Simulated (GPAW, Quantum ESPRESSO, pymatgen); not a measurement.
# MnSi (Brownleeite): is the PBE cell converged?

A determination of MnSi (Brownleeite) (doi:10.1017/S0885715600017504, 1991; from the Crystallography Open Database) has the symmetry P2_13 by its coordinates and, in the standard setting, a = 4.5559 Å; the temperature isn't stated. Of 2 other database entries left by a screen for date, conditions and known doubts (one for each paper, copies merged, outliers from papers on other subjects dropped), 2 agree within 0.3 % on the edges; their volumes differ by -0.5 to +0.1 %. An edge of 4.5598 Å at 298 K is reported in arxiv:cond-mat/0702460. The calculations give a static lattice, without the thermal and zero-point expansion that the measured cell holds, so a cell somewhat smaller than measured can be the better one. Before PBE is judged against this, how far do numerical settings move its result?

Calculated with Quantum ESPRESSO 7.5; plane-wave DFT, scalar-relativistic, without spin-orbit coupling; levels PBE, program as each step says.

### Step 1. Starting point

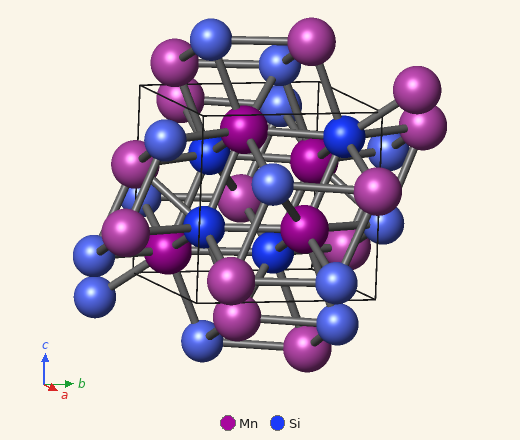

The cell as given, slightly off an axis (manganese purple, silicon blue). Some periodic images of atoms are drawn too.

### Step 2. PBE, the base run (Quantum ESPRESSO, GBRV 1.5 ultrasoft)

PBE is the base level; it sets the cell against which the other runs are read. The cutoff is 544 eV.

The input, pw.in:

```
&control
  calculation = 'vc-relax'
  pseudo_dir = './'
  outdir = './tmp'
  disk_io = 'none'
  tstress = .true.
  tprnfor = .true.
  forc_conv_thr = 3.89e-04
  etot_conv_thr = 1.0e-4
  nstep = 60
/
&system
  ibrav = 0
  nat = 8
  ntyp = 2
  ecutwfc = 40
  ecutrho = 240
  occupations = 'smearing'
  smearing = 'fd'
  degauss = 0.00367
  nspin = 2
  starting_magnetization(1) = 0.60
/
&electrons
  conv_thr = 4.0e-08
  mixing_beta = 0.4
  electron_maxstep = 120
/
&ions
/
&cell
  press_conv_thr = 0.15
/
ATOMIC_SPECIES
  Mn 54.938 mn_pbe_v1.5.uspp.F.UPF
  Si 28.085 si_pbe_v1.uspp.F.UPF
CELL_PARAMETERS angstrom
  4.55590000 0.00000000 0.00000000
  0.00000000 4.55590000 0.00000000
  0.00000000 0.00000000 4.55590000
ATOMIC_POSITIONS crystal
  Mn 0.13950000 0.13950000 0.13950000
  Mn 0.36050000 0.86050000 0.63950000
  Mn 0.63950000 0.36050000 0.86050000
  Mn 0.86050000 0.63950000 0.36050000
  Si 0.84740000 0.84740000 0.84740000
  Si 0.65260000 0.15260000 0.34740000
  Si 0.34740000 0.65260000 0.15260000
  Si 0.15260000 0.34740000 0.65260000
K_POINTS automatic
  7 7 7 0 0 0
```

Run with:

```console
$ OMP_NUM_THREADS=1 mpirun -n 8 pw.x -nk 8 -in pw.in > pw.x.log
```

The program printed:

```text
Program PWSCF v.7.5 starts

     This program is part of the open-source Quantum ESPRESSO suite
     for quantum simulation of materials; please cite
         "P. Giannozzi et al., J. Phys.:Condens. Matter 21 395502 (2009);
         "P. Giannozzi et al., J. Phys.:Condens. Matter 29 465901 (2017);
         "P. Giannozzi et al., J. Chem. Phys. 152 154105 (2020);
          URL
     in publications or presentations arising from this work. More details at

     Parallel version (MPI & OpenMP), running on       8 processor cores
     Number of MPI processes:                 8
     Threads/MPI process:                     1

     MPI processes distributed on     1 nodes
     91919 MiB available memory on the printing compute node when the environment starts

     Current dimensions of program PWSCF are:
     Max number of different atomic species (ntypx) = 10
     Max number of k-points (npk) =  40000
     Max angular momentum in pseudopotentials (lmaxx) =  4
     Message from routine setup:
     using ibrav=0 with symmetry is DISCOURAGED, use correct ibrav instead

     K-points division:     npool     =       8
     Subspace diagonalization in iterative solution of the eigenvalue problem:
     a serial algorithm will be used

     G-vector sticks info
     --------------------
     sticks:   dense  smooth     PW     G-vecs:    dense   smooth      PW
     Sum        1425     949    277                40099    21879    3431

     Using Slab Decomposition

     bravais-lattice index     =            0
     lattice parameter (alat)  =       8.6094  a.u.
     unit-cell volume          =     638.1447 (a.u.)^3
     number of atoms/cell      =            8
     number of atomic types    =            2
     number of electrons       =        76.00
     number of Kohn-Sham states=           46
     kinetic-energy cutoff     =      40.0000  Ry
     charge density cutoff     =     240.0000  Ry
     scf convergence threshold =      4.0E-08
     mixing beta               =       0.4000
     number of iterations used =            8  plain     mixing
     energy convergence thresh.=      1.0E-04
     force convergence thresh. =      3.9E-04
     press convergence thresh. =      1.5E-01
     Exchange-correlation= SLA  PW   PBE  PBE
                           (   1   4   3   4   0   0   0)
     nstep                     =           60

     celldm(1)=   8.609403  celldm(2)=   0.000000  celldm(3)=   0.000000
     celldm(4)=   0.000000  celldm(5)=   0.000000  celldm(6)=   0.000000

     crystal axes: (cart. coord. in units of alat)
               a(1) = (   1.000000   0.000000   0.000000 )
               a(2) = (   0.000000   1.000000   0.000000 )
               a(3) = (   0.000000   0.000000   1.000000 )

     reciprocal axes: (cart. coord. in units 2 pi/alat)
               b(1) = (  1.000000  0.000000  0.000000 )
               b(2) = (  0.000000  1.000000  0.000000 )
               b(3) = (  0.000000  0.000000  1.000000 )

     PseudoPot. # 1 for Mn read from file:
     ./mn_pbe_v1.5.uspp.F.UPF
     Pseudo is Ultrasoft + core correction, Zval = 15.0
     Generated by new atomic code, or converted to UPF format
     Using radial grid of  859 points,  6 beta functions with:
                l(1) =   0
                l(2) =   0
                l(3) =   1
                l(4) =   1
                l(5) =   2
                l(6) =   2
     Q(r) pseudized with  8 coefficients,  rinner =    0.950   0.950   0.950
                                                       0.950   0.950

     PseudoPot. # 2 for Si read from file:
     ./si_pbe_v1.uspp.F.UPF
     Pseudo is Ultrasoft + core correction, Zval =  4.0
     Generated by new atomic code, or converted to UPF format
     Using radial grid of  899 points,  6 beta functions with:
                l(1) =   0
                l(2) =   0
                l(3) =   1
                l(4) =   1
[...]
Q(r) pseudized with  8 coefficients,  rinner =    0.900   0.900   0.900
                                                       0.900   0.900

     atomic species   valence    mass     pseudopotential
     Mn               15.00    54.93800     Mn( 1.00)
     Si                4.00    28.08500     Si( 1.00)

     Starting magnetic structure
     atomic species   magnetization
     Mn              0.600
     Si              0.000

     12 Sym. Ops. (no inversion) found ( 9 have fractional translation)

   Cartesian axes

     site n.     atom                  positions (alat units)
         1        Mn     tau(   1) = (   0.1395000   0.1395000   0.1395000  )
         2        Mn     tau(   2) = (   0.3605000   0.8605000   0.6395000  )
         3        Mn     tau(   3) = (   0.6395000   0.3605000   0.8605000  )
         4        Mn     tau(   4) = (   0.8605000   0.6395000   0.3605000  )
         5        Si     tau(   5) = (   0.8474000   0.8474000   0.8474000  )
         6        Si     tau(   6) = (   0.6526000   0.1526000   0.3474000  )
         7        Si     tau(   7) = (   0.3474000   0.6526000   0.1526000  )
         8        Si     tau(   8) = (   0.1526000   0.3474000   0.6526000  )

     number of k points=    24  Fermi-Dirac smearing, width (Ry)=  0.0037
     [... k-point list left out ...]

[...]
0.900   0.900

     atomic species   valence    mass     pseudopotential
     Mn               15.00    54.93800     Mn( 1.00)
     Si                4.00    28.08500     Si( 1.00)

     Starting magnetic structure
     atomic species   magnetization
     Mn              0.077
     Si             -0.024

     12 Sym. Ops. (no inversion) found ( 9 have fractional translation)

   Cartesian axes

     site n.     atom                  positions (alat units)
         1        Mn     tau(   1) = (   0.1353612   0.1353612   0.1353612  )
         2        Mn     tau(   2) = (   0.3604323   0.8562258   0.6311547  )
         3        Mn     tau(   3) = (   0.6311547   0.3604323   0.8562258  )
         4        Mn     tau(   4) = (   0.8562258   0.6311547   0.3604323  )
         5        Si     tau(   5) = (   0.8380854   0.8380854   0.8380854  )
         6        Si     tau(   6) = (   0.6492950   0.1535016   0.3422919  )
         7        Si     tau(   7) = (   0.3422919   0.6492950   0.1535016  )
         8        Si     tau(   8) = (   0.1535016   0.3422919   0.6492950  )

     number of k points=    24  Fermi-Dirac smearing, width (Ry)=  0.0037
     [... k-point list left out ...]

     Dense  grid:    39127 G-vectors     FFT dimensions: (  48,  48,  48)

     Smooth grid:    21247 G-vectors     FFT dimensions: (  36,  36,  36)

     Estimated max dynamical RAM per process >      81.20 MB

     Estimated total dynamical RAM >     515.87 MB

     Check: negative core charge=   -0.000027
     Generating pointlists ...

     Initial potential from superposition of free atoms

     starting charge      73.9970, renormalised to      76.0000
     Starting wfcs are   68 randomized atomic wfcs

[...]
per-process dynamical memory:    69.3 Mb

     Self-consistent Calculation

[...]
c_bands:  1 eigenvalues not converged
     c_bands:  3 eigenvalues not converged
[...]
total energy              =    -883.49084493 Ry
[...]
iteration # 14     ecut=    40.00 Ry     beta= 0.40
     Davidson diagonalization with overlap
     ethr =  1.61E-10,  avg # of iterations =  4.1

     total cpu time spent up to now is      136.4 secs

     total energy              =    -883.49084501 Ry
     estimated scf accuracy    <       0.00000010 Ry

     total magnetization       =     3.93 Bohr mag/cell
     absolute magnetization    =     4.58 Bohr mag/cell

     iteration # 15     ecut=    40.00 Ry     beta= 0.40
     Davidson diagonalization with overlap
     ethr =  1.34E-10,  avg # of iterations =  2.0

     total cpu time spent up to now is      137.6 secs

     total energy              =    -883.49084502 Ry
     estimated scf accuracy    <       0.00000002 Ry

     total magnetization       =     3.93 Bohr mag/cell
     absolute magnetization    =     4.58 Bohr mag/cell

     iteration # 16     ecut=    40.00 Ry     beta= 0.40
     Davidson diagonalization with overlap
     ethr =  2.38E-11,  avg # of iterations =  4.2

     total cpu time spent up to now is      139.1 secs

     total energy              =    -883.49084503 Ry
     estimated scf accuracy    <          7.3E-09 Ry

     total magnetization       =     3.93 Bohr mag/cell
     absolute magnetization    =     4.58 Bohr mag/cell

     iteration # 17     ecut=    40.00 Ry     beta= 0.40
     Davidson diagonalization with overlap
     ethr =  9.66E-12,  avg # of iterations =  1.9

     total cpu time spent up to now is      140.2 secs

     total energy              =    -883.49084503 Ry
     estimated scf accuracy    <          1.6E-09 Ry

     total magnetization       =     3.93 Bohr mag/cell
     absolute magnetization    =     4.58 Bohr mag/cell

     iteration # 18     ecut=    40.00 Ry     beta= 0.40
     Davidson diagonalization with overlap
     ethr =  2.16E-12,  avg # of iterations =  3.8

     Magnetic moment per site  (integrated on atomic sphere of radius R)
[...]
atom   4 (R=0.206)  charge= 12.9525  magn=  0.9964
     atom   5 (R=0.206)  charge=  1.7198  magn= -0.0409
     atom   6 (R=0.206)  charge=  1.7198  magn= -0.0409
     atom   7 (R=0.206)  charge=  1.7198  magn= -0.0409
     atom   8 (R=0.206)  charge=  1.7198  magn= -0.0409

     total cpu time spent up to now is      141.6 secs

     End of self-consistent calculation
     [... eigenvalues left out ...]
     the Fermi energy is    16.0023 ev

!    total energy              =    -883.49084503 Ry
     estimated scf accuracy    <          1.2E-11 Ry
     smearing contrib. (-TS)   =      -0.00281386 Ry
     internal energy E=F+TS    =    -883.48803116 Ry

     The total energy is F=E-TS. E is the sum of the following terms:
     one-electron contribution =    -455.33238843 Ry
     hartree contribution      =     269.98629403 Ry
     xc contribution           =    -124.24752336 Ry
     ewald contribution        =    -573.89441340 Ry

     total magnetization       =     3.93 Bohr mag/cell
     absolute magnetization    =     4.58 Bohr mag/cell

     convergence has been achieved in  18 iterations

     Forces acting on atoms (cartesian axes, Ry/au):

[...]
atom    4 type  1   force =    -0.00001404    0.00001404   -0.00001404
     atom    5 type  2   force =    -0.00001408   -0.00001408   -0.00001408
     atom    6 type  2   force =     0.00001408    0.00001408   -0.00001408
     atom    7 type  2   force =    -0.00001408    0.00001408    0.00001408
     atom    8 type  2   force =     0.00001408   -0.00001408    0.00001408

     Total force =     0.000069     Total SCF correction =     0.000001

     Computing stress (Cartesian axis) and pressure

          total   stress  (Ry/bohr**3)                   (kbar)     P=        0.14
   0.00000097   0.00000000   0.00000000            0.14        0.00        0.00
   0.00000000   0.00000097   0.00000000            0.00        0.14        0.00
   0.00000000   0.00000000   0.00000097            0.00        0.00        0.14

     Message from routine punch:
     Nothing written, as per user request (disk_io='none')

     [... timings left out ...]
=------------------------------------------------------------------------------=
   JOB DONE.
=------------------------------------------------------------------------------=
```

It took 2.4 min on 8 MPI ranks of Arm Neoverse V2, shared host; peak memory 0.93 GiB.

The steps of the relaxation:

```csv
step,energy less that of the first step (eV),largest force (eV/Å),volume (Å³)
1,0.0000,0.4096,94.56
2,-0.0606,0.2092,91.86
3,-0.0663,0.1397,91.93
4,-0.0701,0.0632,91.99
5,-0.0714,0.0008,92.21
6,-0.0714,0.0006,92.20
7,-0.0710,0.0006,92.20
```

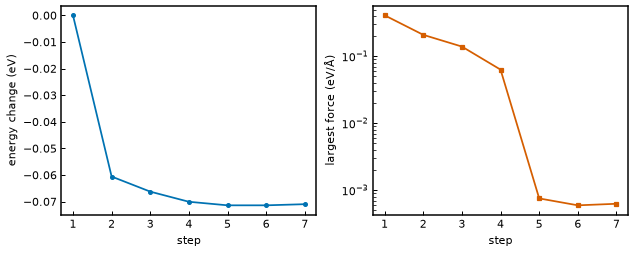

Energy and largest force along the relaxation.

```csv
"conventional cell, symmetrised",before,after,change
a (Å),4.556,4.518,-0.8 %
b (Å),4.556,4.518,-0.8 %
c (Å),4.556,4.518,-0.8 %
volume (Å³/atom),11.82,11.52,-2.5 %
```

The atoms that moved most (Å, as changes of fractional coordinates times the final cell):

```csv
atom,dx,dy,dz,length
Mn1,-0.014,-0.014,-0.014,0.023
Mn2,0.014,0.014,-0.014,0.023
Mn3,-0.014,0.014,0.014,0.023
Mn4,0.014,-0.014,0.014,0.023
Si5,-0.010,-0.010,-0.010,0.017
Si6,0.010,0.010,-0.010,0.017
Si7,-0.010,0.010,0.010,0.017
Si8,0.010,-0.010,0.010,0.017
```

Final coordinates:

```cif
data_structure
_symmetry_space_group_name_H-M 'P 1'
_symmetry_Int_Tables_number 1
_cell_length_a 4.5176
_cell_length_b 4.5176
_cell_length_c 4.5176
_cell_angle_alpha 90.000
_cell_angle_beta 90.000
_cell_angle_gamma 90.000
_cell_volume 92.20
loop_
_atom_site_label
_atom_site_type_symbol
_atom_site_fract_x
_atom_site_fract_y
_atom_site_fract_z
_atom_site_occupancy
Mn1 Mn 0.13651 0.13651 0.13651 1
Mn2 Mn 0.36349 0.86349 0.63651 1
Mn3 Mn 0.63651 0.36349 0.86349 1
Mn4 Mn 0.86349 0.63651 0.36349 1
Si5 Si 0.84520 0.84520 0.84520 1
Si6 Si 0.65480 0.15480 0.34520 1
Si7 Si 0.34520 0.65480 0.15480 1
Si8 Si 0.15480 0.34520 0.65480 1
```

Quantum ESPRESSO ends a cell relaxation with one calculation on a basis chosen anew, whose energy isn't comparable with those of the walk. The program keeps the symmetry of the start, so no distortion to lower symmetry was tested.

Conventional cell: a = 4.5176 Å (-0.84 %); volume 11.525 Å³ an atom; total moment 3.93 μB a primitive cell.

PBE: volume error -2.5 %.

### Step 3. PBE, k-mesh 4×4×4

This run takes the base input with another k-mesh, to see whether the cell has converged in Brillouin-zone sampling.

pw.in, as its differences from that of step 2:

```diff
@@ -50,2 +50,2 @@
 K_POINTS automatic
-  7 7 7 0 0 0
+  4 4 4 0 0 0
```

The program printed:

```text
[banner, memory and clock lines left out]
Program PWSCF v.7.5 starts

          URL

     Message from routine setup:
     using ibrav=0 with symmetry is DISCOURAGED, use correct ibrav instead

     G-vector sticks info

     bravais-lattice index     =            0
     lattice parameter (alat)  =       8.6094  a.u.
     unit-cell volume          =     638.1447 (a.u.)^3
     number of atoms/cell      =            8
[...]
Computing stress (Cartesian axis) and pressure

          total   stress  (Ry/bohr**3)                   (kbar)     P=        0.09
[...]
0.00000000   0.00000059   0.00000000            0.00        0.09        0.00
   0.00000000   0.00000000   0.00000059            0.00        0.00        0.09

     Message from routine punch:
     Nothing written, as per user request (disk_io='none')

     [... timings left out ...]
[key lines of the parts left out:]
!    total energy              =    -883.49110362 Ry
total magnetization       =     3.98 Bohr mag/cell
the Fermi energy is    16.0430 ev
convergence has been achieved in  16 iterations
```

Wall time 72 s (8 MPI ranks); peak memory 0.88 GiB; 9.6 min of CPU time.

Conventional cell: a = 4.5181 Å (-0.83 %); volume 11.529 Å³ an atom; total moment 3.98 μB a primitive cell.

PBE, k-mesh 4×4×4: volume error -2.5 %, against -2.5 % for PBE; the edges move by 0.01 % at most.

### Step 4. PBE, cutoff 735 eV

This run takes the base input with another plane-wave cutoff, for wavefunctions and density alike. Stress converges more slowly with the basis than energy does, so cells feel a low cutoff first.

pw.in, as its differences from that of step 3:

```diff
@@ -15,4 +15,4 @@
   ntyp = 2
-  ecutwfc = 40
-  ecutrho = 240
+  ecutwfc = 54
+  ecutrho = 324
   occupations = 'smearing'
@@ -50,2 +50,2 @@
 K_POINTS automatic
-  4 4 4 0 0 0
+  7 7 7 0 0 0
```

The program printed:

```text
[banner, memory and clock lines left out]
Program PWSCF v.7.5 starts

          URL

     Message from routine setup:
     using ibrav=0 with symmetry is DISCOURAGED, use correct ibrav instead

     G-vector sticks info

     bravais-lattice index     =            0
     lattice parameter (alat)  =       8.6094  a.u.
     unit-cell volume          =     638.1447 (a.u.)^3
     number of atoms/cell      =            8
[...]
Computing stress (Cartesian axis) and pressure

          total   stress  (Ry/bohr**3)                   (kbar)     P=       -0.08
[...]
0.00000000  -0.00000058   0.00000000            0.00       -0.08        0.00
   0.00000000   0.00000000  -0.00000058            0.00        0.00       -0.08

     Message from routine punch:
     Nothing written, as per user request (disk_io='none')

     [... timings left out ...]
[key lines of the parts left out:]
!    total energy              =    -883.49345405 Ry
total magnetization       =     3.93 Bohr mag/cell
the Fermi energy is    15.9984 ev
convergence has been achieved in  16 iterations
```

Run time: 4.1 min. Hardware: 8 MPI ranks; peak memory 1.1 GiB; 33 min of CPU time.

Conventional cell: a = 4.5179 Å (-0.84 %); volume 11.527 Å³ an atom; total moment 3.93 μB a primitive cell.

PBE, cutoff 735 eV: volume error -2.5 %, against -2.5 % for PBE; the edges move by 0.01 % at most.

(Part 1 of 2 ends here.)

[Logs are printed without paths, hosts, clocks, repeated set-up lines and the standing remarks that a program may print on its own settings, such as how far it seeks lower states.]

[Hosts, paths, dates, database ids (printed as entryN), source tags and the programs' standing remarks are cut or masked in the printed files.]

[Quantum ESPRESSO's closing line is left out.]
